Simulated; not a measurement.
# GeH7NSi2: a spread of methods and bases

Aim: run GeH7NSi2 under a spread of inputs, and see what each costs and gives.

Program: an electronic-structure code, Gaussian basis. Level of theory: the settings change from run to run. These are calculated values, not measurements.

**1. The relaxed structure**

The structure was relaxed beforehand with PBE0-D4 in a triple-zeta def2 set.

SMILES `[SiH3][N]([SiH3])[GeH]`, 11 atoms, charge 0, spin multiplicity 1.

Atoms are counted from 1 here; the program's logs count them from 0.

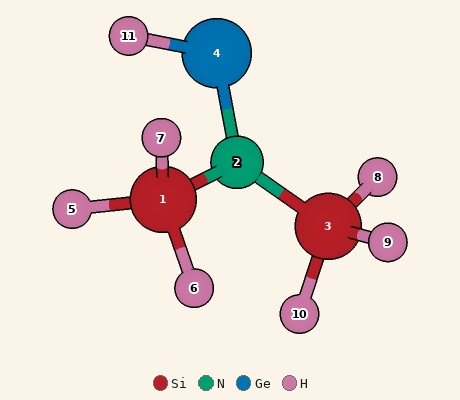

The geometry (silicon red, nitrogen teal, germanium blue, hydrogen pink); atoms are numbered from 1 in the order of the file.

**2. B3LYP/def2-mTZVP**

Options: unrestricted orbitals, D4 dispersion.

Contents of in.yaml:

```yaml
crystal:
  periodic: [false, false, false]
  atoms:
    - {symbol: Si, position_ang: [-0.543574, 1.023510, -0.838020]}
    - {symbol: N, position_ang: [-0.010269, -0.450482, -0.067530]}
    - {symbol: Si, position_ang: [0.866392, -0.404493, 1.434937]}
    - {symbol: Ge, position_ang: [-0.392863, -2.071440, -0.880370]}
    - {symbol: H, position_ang: [-2.022020, 1.053259, -0.966440]}
    - {symbol: H, position_ang: [-0.117809, 2.172579, 0.012553]}
    - {symbol: H, position_ang: [0.071448, 1.176238, -2.180318]}
    - {symbol: H, position_ang: [1.172441, -1.804651, 1.827529]}
    - {symbol: H, position_ang: [2.134068, 0.359165, 1.286522]}
    - {symbol: H, position_ang: [0.058988, 0.246514, 2.500951]}
    - {symbol: H, position_ang: [-1.151401, -1.357296, -2.109214]}
basis:
  gaussian: {orbitals: def2-mTZVP}
magnetization: {spin_polarized: true, initial_magnetization: 0}
hamiltonian: {xc: {name: B3LYP}, dispersion: d4}
```

Run with:

```console
dft run in.yaml --threads 4 --pin off --events-out ev --progress --plain --max-ram 10444MiB
```

The log of the run:

```text
Functional definition: B3LYP
  name "B3LYP"
  cite "Stephens, Devlin, Chabalowski & Frisch, J. Phys. Chem. 98, 11623 (1994) doi:10.1021/j100096a001"
  cite "Becke, Phys. Rev. A 38, 3098 (1988) doi:10.1103/PhysRevA.38.3098"
  cite "Lee, Yang & Parr, Phys. Rev. B 37, 785 (1988) doi:10.1103/PhysRevB.37.785"
  cite "Vosko, Wilk & Nusair, Can. J. Phys. 58, 1200 (1980) doi:10.1139/p80-159"
  parameter a0 = 0.2
  parameter ax = 0.72
  parameter ac = 0.81
  exchange = (1 - a0 - ax)*slater_x + ax*b88_x + a0*exact_x
  correlation = (1 - ac)*vwn_rpa_c + ac*lyp_c
1112 factors; integrals over basis functions are off by at most 8.4e-4 eV
mean field evaluation 1: about -73871.8267 eV, gradient 5.0e1 eV
mean field evaluation 2: about -73819.7388 eV, gradient 1.0e2 eV
mean field evaluation 4: about -73881.0188 eV, gradient 3.9e0 eV
mean field evaluation 8: about -73881.0996 eV, gradient 8.6e-2 eV
mean field -73881.09966170 eV, -2715.0803341595 hartree, gradient 3.6e-5 eV, S^2 0.000000; 0 other end points of the search recorded, 0 dependent functions left out
reference -73881.09995018 eV, -2715.0803447608 hartree; 37, 37 occupied and 83, 83 virtual orbitals, 1112 factors
Total energy: -73881.63539631 eV, -2715.1000220434 hartree
```

It took 2.6 s on 4 threads of Arm Neoverse V1, shared host; peak memory 0.42 GiB.

⟨S²⟩ 0.000.

**3. r2SCANh/STO-3G**

This run has finite nuclei.

in.yaml: that of step 2 with these lines changed.

```diff
@@ -15,4 +15,4 @@
 basis:
-  gaussian: {orbitals: def2-mTZVP}
-magnetization: {spin_polarized: true, initial_magnetization: 0}
-hamiltonian: {xc: {name: B3LYP}, dispersion: d4}
+  gaussian: {orbitals: STO-3G, nuclear_model: gaussian}
+hamiltonian: {xc: {name: r2SCANh}}
+output: {forces: true}
```

The command is unchanged.

The log of the run (excerpt; [...] marks lines left out):

```text
Functional definition: r2SCANh
  name "r2SCANh"
  cite "Bursch, Neugebauer, Ehlert & Grimme, J. Chem. Phys. 156, 134105 (2022) doi:10.1063/5.0086040"
  cite "Furness, Kaplan, Ning, Perdew & Sun, J. Phys. Chem. Lett. 11, 8208 (2020) doi:10.1021/acs.jpclett.0c02405"
  cite "Furness, Kaplan, Ning, Perdew & Sun, J. Phys. Chem. Lett. 11, 9248 (2020) doi:10.1021/acs.jpclett.0c03077"
  parent r2scan
[...]
539 factors; integrals over basis functions are off by at most 3.6e-5 eV
[...]
mean field -73023.46504814 eV, -2683.5628434367 hartree, gradient 2.5e-5 eV, S^2 0.000000; 0 other end points of the search recorded, 0 dependent functions left out
[...]
reference -73023.46505489 eV, -2683.5628436849 hartree; 37, 37 occupied and 11, 11 virtual orbitals, 539 factors
Total energy: -73023.46505489 eV, -2683.5628436849 hartree
[...]
Atom 1 at    -0.010269    -0.450482    -0.067530 Å, force    -1.147322    -3.963306    -2.347811 eV/Å
Atom 2 at     0.866392    -0.404493     1.434937 Å, force     0.865574    -0.253213     1.452886 eV/Å
Atom 3 at    -0.392863    -2.071440    -0.880370 Å, force    -0.150269     4.090338     0.140851 eV/Å
Atom 4 at    -2.022020     1.053259    -0.966440 Å, force     0.948878    -0.025539     0.057883 eV/Å
Atom 5 at    -0.117809     2.172579     0.012553 Å, force    -0.335645    -0.769424    -0.657877 eV/Å
Atom 6 at     0.071448     1.176238    -2.180318 Å, force    -0.415432    -0.105832     0.848603 eV/Å
Atom 7 at     1.172441    -1.804651     1.827529 Å, force    -0.177085     1.035310    -0.205584 eV/Å
Atom 8 at     2.134068     0.359165     1.286522 Å, force    -0.836966    -0.460100     0.085339 eV/Å
Atom 9 at     0.058988     0.246514     2.500951 Å, force     0.517915    -0.386866    -0.708007 eV/Å
Atom 10 at    -1.151401    -1.357296    -2.109214 Å, force     1.060538    -0.866039     1.730698 eV/Å
Dipole moment:     0.050878     0.292032     0.115350 e Å
```

Run time: 1.5 s. Hardware: 4 threads of Arm Neoverse V1, shared host.

Largest force 4.747 eV/Å, dipole 1.53 D.

**4. wB97X-V/6-31G**

Set apart from the defaults: coordinates scaled by 1.05.

Contents of in.yaml:

```yaml
crystal:
  periodic: [false, false, false]
  atoms:
    - {symbol: Si, position_ang: [-0.570753, 1.074685, -0.879921]}
    - {symbol: N, position_ang: [-0.010782, -0.473006, -0.070906]}
    - {symbol: Si, position_ang: [0.909711, -0.424718, 1.506683]}
    - {symbol: Ge, position_ang: [-0.412506, -2.175012, -0.924388]}
    - {symbol: H, position_ang: [-2.123121, 1.105922, -1.014762]}
    - {symbol: H, position_ang: [-0.123700, 2.281208, 0.013181]}
    - {symbol: H, position_ang: [0.075020, 1.235050, -2.289334]}
    - {symbol: H, position_ang: [1.231063, -1.894884, 1.918906]}
    - {symbol: H, position_ang: [2.240771, 0.377123, 1.350848]}
    - {symbol: H, position_ang: [0.061938, 0.258840, 2.625999]}
    - {symbol: H, position_ang: [-1.208971, -1.425161, -2.214675]}
basis:
  gaussian: {orbitals: 6-31G}
hamiltonian: {xc: {name: wB97X-V}}
output: {forces: true}
```

The command is unchanged.

The log of the run (excerpt; [...] marks lines left out):

```text
Functional definition: wB97X-V
  name "wB97X-V"
  cite "Mardirossian & Head-Gordon, Phys. Chem. Chem. Phys. 16, 9904 (2014) doi:10.1039/C3CP54374A"
  cite "Becke, J. Chem. Phys. 107, 8554 (1997) doi:10.1063/1.475007"
  cite "Vydrov & Van Voorhis, J. Chem. Phys. 133, 244103 (2010) doi:10.1063/1.3521275"
[...]
      + integral(e_c_pw_opposite_spin*poly(b97_u_opposite, cos0, cos1)) + vv10(b, c)
886 factors; integrals over basis functions are off by at most 3.5e-4 eV
318 factors; integrals over basis functions are off by at most 7.7e-6 eV
[...]
mean field -73856.24162757 eV, -2714.1668182546 hartree, gradient 2.3e-5 eV, S^2 0.000000; 0 other end points of the search recorded, 0 dependent functions left out
[...]
reference -73856.24162548 eV, -2714.1668181779 hartree; 37, 37 occupied and 41, 41 virtual orbitals, 886 factors
Total energy: -73856.24162548 eV, -2714.1668181779 hartree
[...]
Atom 1 at    -0.010782    -0.473006    -0.070906 Å, force    -0.311947    -0.984130    -0.632358 eV/Å
Atom 2 at     0.909711    -0.424718     1.506683 Å, force     0.054101    -0.057920     0.085878 eV/Å
Atom 3 at    -0.412506    -2.175012    -0.924388 Å, force     0.079837     2.010059     0.333182 eV/Å
Atom 4 at    -2.123121     1.105922    -1.014762 Å, force     0.929853    -0.017761     0.065837 eV/Å
Atom 5 at    -0.123700     2.281208     0.013181 Å, force    -0.269209    -0.715569    -0.537473 eV/Å
Atom 6 at     0.075020     1.235050    -2.289334 Å, force    -0.399975    -0.095693     0.836121 eV/Å
Atom 7 at     1.231063    -1.894884     1.918906 Å, force    -0.200525     0.898374    -0.258825 eV/Å
Atom 8 at     2.240771     0.377123     1.350848 Å, force    -0.783622    -0.478988     0.102616 eV/Å
Atom 9 at     0.061938     0.258840     2.625999 Å, force     0.508637    -0.409174    -0.654355 eV/Å
Atom 10 at    -1.208971    -1.425161    -2.214675 Å, force     0.381390    -0.338080     0.619525 eV/Å
Dipole moment:     0.015459     0.003255     0.026700 e Å
```

It took 6 s on 4 threads of Arm Neoverse V1, shared host; peak memory 0.27 GiB.

Largest force 2.039 eV/Å, dipole 0.15 D.

**5. SPW92/cc-pVDZ**

Options: multiplicity 3, finite nuclei, high accuracy.

Contents of in.yaml:

```yaml
crystal:
  periodic: [false, false, false]
  atoms:
    - {symbol: Si, position_ang: [-0.543574, 1.023510, -0.838020]}
    - {symbol: N, position_ang: [-0.010269, -0.450482, -0.067530]}
    - {symbol: Si, position_ang: [0.866392, -0.404493, 1.434937]}
    - {symbol: Ge, position_ang: [-0.392863, -2.071440, -0.880370]}
    - {symbol: H, position_ang: [-2.022020, 1.053259, -0.966440]}
    - {symbol: H, position_ang: [-0.117809, 2.172579, 0.012553]}
    - {symbol: H, position_ang: [0.071448, 1.176238, -2.180318]}
    - {symbol: H, position_ang: [1.172441, -1.804651, 1.827529]}
    - {symbol: H, position_ang: [2.134068, 0.359165, 1.286522]}
    - {symbol: H, position_ang: [0.058988, 0.246514, 2.500951]}
    - {symbol: H, position_ang: [-1.151401, -1.357296, -2.109214]}
basis:
  gaussian: {orbitals: cc-pVDZ, nuclear_model: gaussian}
magnetization: {spin_polarized: true, initial_magnetization: 2}
hamiltonian: {xc: {name: SPW92}}
accuracy: high
output: {forces: true}
```

Same command.

The log of the run (excerpt; [...] marks lines left out):

```text
Functional definition: SPW92
  name "SPW92"
  cite "Dirac, Proc. Camb. Phil. Soc. 26, 376 (1930) doi:10.1017/S0305004100016108"
  cite "Slater, Phys. Rev. 81, 385 (1951) doi:10.1103/PhysRev.81.385"
  cite "Perdew & Wang, Phys. Rev. B 45, 13244 (1992) doi:10.1103/PhysRevB.45.13244"
[...]
2705 factors; integrals over basis functions are off by at most 4.5e-9 eV
[...]
mean field -73710.91697441 eV, -2708.8262357556 hartree, gradient 2.7e-8 eV, S^2 2.001503; 4 other end points of the search recorded, 0 dependent functions left out
[...]
reference -73710.91697815 eV, -2708.8262358930 hartree; 38, 36 occupied and 74, 76 virtual orbitals, 2705 factors
Total energy: -73710.91697815 eV, -2708.8262358930 hartree
Atom 0 at    -0.543574     1.023510    -0.838020 Å, force    -0.042211    -0.308452    -0.109012 eV/Å
Atom 1 at    -0.010269    -0.450482    -0.067530 Å, force     0.358067    -0.158965     0.603496 eV/Å
Atom 2 at     0.866392    -0.404493     1.434937 Å, force     0.039427     0.201369     0.082914 eV/Å
Atom 3 at    -0.392863    -2.071440    -0.880370 Å, force    -0.429087     0.761181    -0.659765 eV/Å
Atom 4 at    -2.022020     1.053259    -0.966440 Å, force    -0.513731     0.020706    -0.089252 eV/Å
Atom 5 at    -0.117809     2.172579     0.012553 Å, force     0.181756     0.232713     0.338030 eV/Å
Atom 6 at     0.071448     1.176238    -2.180318 Å, force     0.172819     0.062104    -0.486867 eV/Å
Atom 7 at     1.172441    -1.804651     1.827529 Å, force     0.082263    -0.459632     0.098263 eV/Å
Atom 8 at     2.134068     0.359165     1.286522 Å, force     0.421679     0.206989    -0.004101 eV/Å
Atom 9 at     0.058988     0.246514     2.500951 Å, force    -0.226337     0.171864     0.373919 eV/Å
Atom 10 at    -1.151401    -1.357296    -2.109214 Å, force    -0.044644    -0.729877    -0.147625 eV/Å
Dipole moment:    -0.010006     0.018536    -0.014654 e Å
```

It took 6.5 s on 4 threads of Arm Neoverse V1, shared host; peak memory 0.44 GiB.

Largest force 1.095 eV/Å, dipole 0.12 D, ⟨S²⟩ 2.002.

[end of part 1 of 2]
